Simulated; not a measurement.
**Rb$_{3}$As$_{3}$F$_{17}$ (cell charge +1, with a compensating background) (cell with a defect): density, localisation and related maps**

Input file:

```
crystal:
  lattice:
    - [0.0, 0.0, -7.5324922512]
    - [3.8008888446, -6.5833325928, 0.0]
    - [-7.6017776892, 0.0, 0.0]
  atoms:
    - { symbol: Rb, position: [0.1666666667, 0.6666666667, 0.3333333333] }
    - { symbol: Rb, position: [0.8333333333, 0.3333333333, 0.6666666667] }
    - { symbol: Rb, position: [0.5, 0.0, 1.0] }
    - { symbol: As, position: [0.3333333333, 0.3333333333, 0.6666666667] }
    - { symbol: As, position: [1.0, 0.0, 0.0] }
    - { symbol: As, position: [0.6666666667, 0.6666666667, 0.3333333333] }
    - { symbol: F, position: [0.8025983363, 0.5908636457, 0.1202090172] }
    - { symbol: F, position: [0.469265003, 0.2575303123, 0.4535423506] }
    - { symbol: F, position: [0.1359316696, 0.924196979, -0.2131243161] }
    - { symbol: F, position: [0.8025983363, 0.5293453716, 0.4091363543] }
    - { symbol: F, position: [0.469265003, 0.1960120382, 0.7424696877] }
    - { symbol: F, position: [0.1974016637, 0.1202090172, 0.5293453716] }
    - { symbol: F, position: [0.8640683304, 0.7868756839, 0.8626787049] }
    - { symbol: F, position: [0.530734997, 0.4535423506, 0.1960120382] }
    - { symbol: F, position: [0.1974016637, 0.4706546284, 0.5908636457] }
    - { symbol: F, position: [0.8640683304, 0.1373212951, 0.924196979] }
    - { symbol: F, position: [0.530734997, 0.8039879618, 0.2575303123] }
    - { symbol: F, position: [0.1974016637, 0.4091363543, 0.8797909828] }
    - { symbol: F, position: [0.8640683304, 0.075803021, 0.2131243161] }
    - { symbol: F, position: [0.530734997, 0.7424696877, 0.5464576494] }
    - { symbol: F, position: [0.1359316696, 0.2131243161, 0.1373212951] }
    - { symbol: F, position: [0.8025983363, 0.8797909828, 0.4706546284] }
    - { symbol: F, position: [0.469265003, 0.5464576494, 0.8039879618] }
total_charge: 1
basis:
  ecutwfc: 420
kpoints:
  mp_grid: { grid: [4, 3, 3] }
hamiltonian:
  xc: pbesol
scf:
  occupations: { method: gaussian, width: 0.05 }
output:
  forces: true
  stress: true
  eigenvalues: true
  write_density: true
  write_potential: true
  elf: true
  volumetric_format: npy
relax:
  adjacent_minimum: "off"
  f_tol: 0.02
  max_steps: 50
```

Command:

```sh
dft run input.yaml --threads 4 --pin off --max-ram 9216MiB --backend cpu --events-out ev --progress --plain --runs-dir out
```

The fields are those of the relaxed geometry.

Theory: DFT PBEsol, scalar-relativistic, plane waves, PAW.

In a PAW calculation such maps are meaningful between the atoms, not at the nuclei.

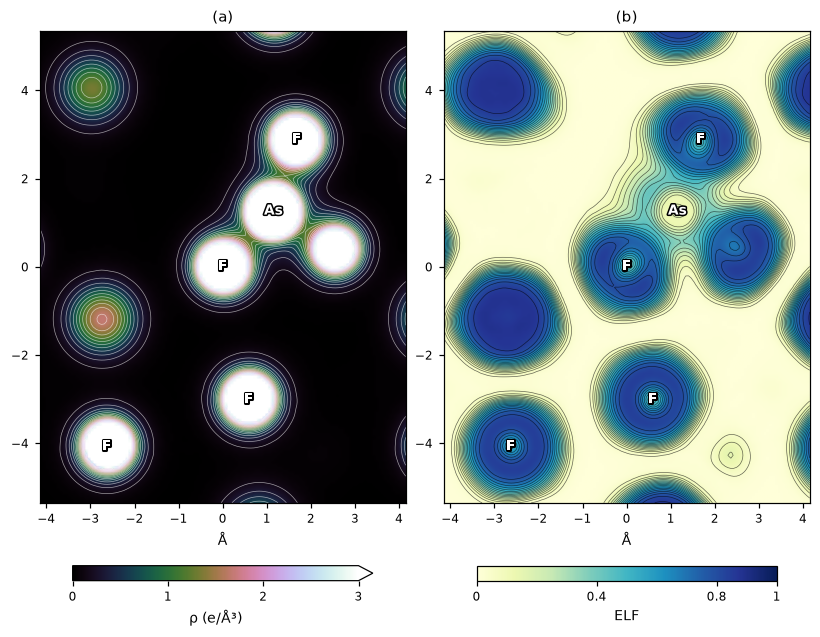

Figure 1. (a) valence charge density (pseudo); (b) ELF on the (101̄) plane of the calculation cell.

Q: What do the fields say about this system?

A:
- The section cuts through As and F sites.
- Atoms just off the plane (Rb, 0.7 Å away and F, 0.3 Å away) can leave unmarked features too.
- As–F (1.72 Å): ρ is about 1.2 e/Å³ halfway; the ELF peaks at about 0.75 in the valence shell of F, 0.6 Å from its nucleus, and is about 0.55 at the midpoint.
- The density dies away to nearly zero in the voids.

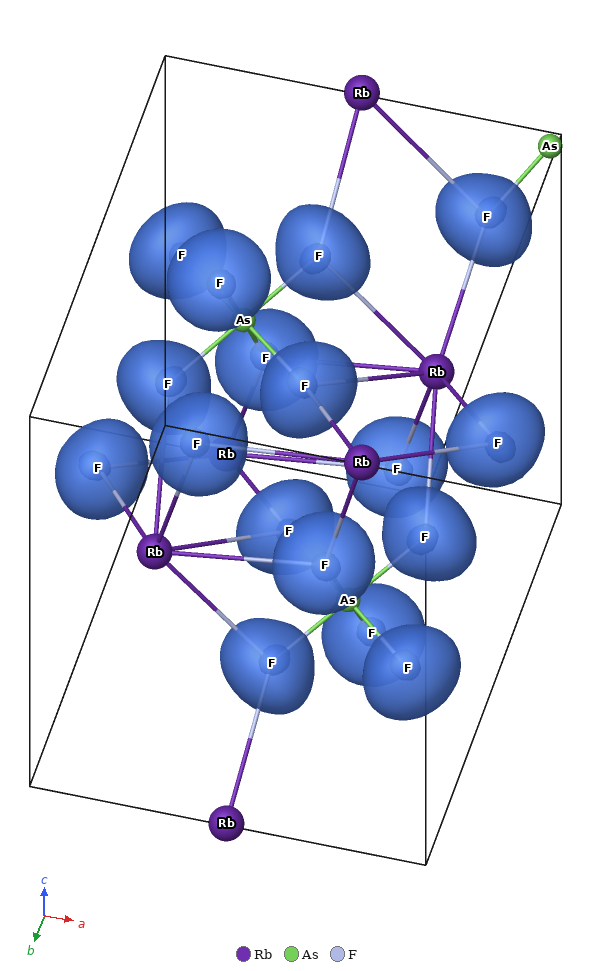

Figure 2. Isosurface of the ELF at 0.65 (blue), seen at an oblique angle. Core shells and regions of very low density are left out. Sticks mark near contacts.

Q: Identify the bonds, lone pairs and shells in this picture.

A: The ELF exceeds this value in 17 regions wrapped around F (the valence shell of each), counted in one cell of 23 atoms. Regions shared between cells count once. Along the contacts the grid gives the following. As–F (1.67 Å): the ELF peaks at about 0.75 between the atoms. Rb–F (2.94 Å): the ELF is about 0.05 at the midpoint (a closed-shell, largely ionic contact).

Q: Does the calculation make it a metal, or give it a gap?

A: It is gapped, with a Kohn–Sham gap of 3.8 eV on the k-point mesh (the band edges may lie off the mesh, which would make the gap smaller).

The PBEsol relaxation behind this (23 atoms in its input) took 5.5 min of wall time on 4 threads of Arm Neoverse V1, with a peak memory of 1.5 GiB. The host was shared, and the program was a development build.
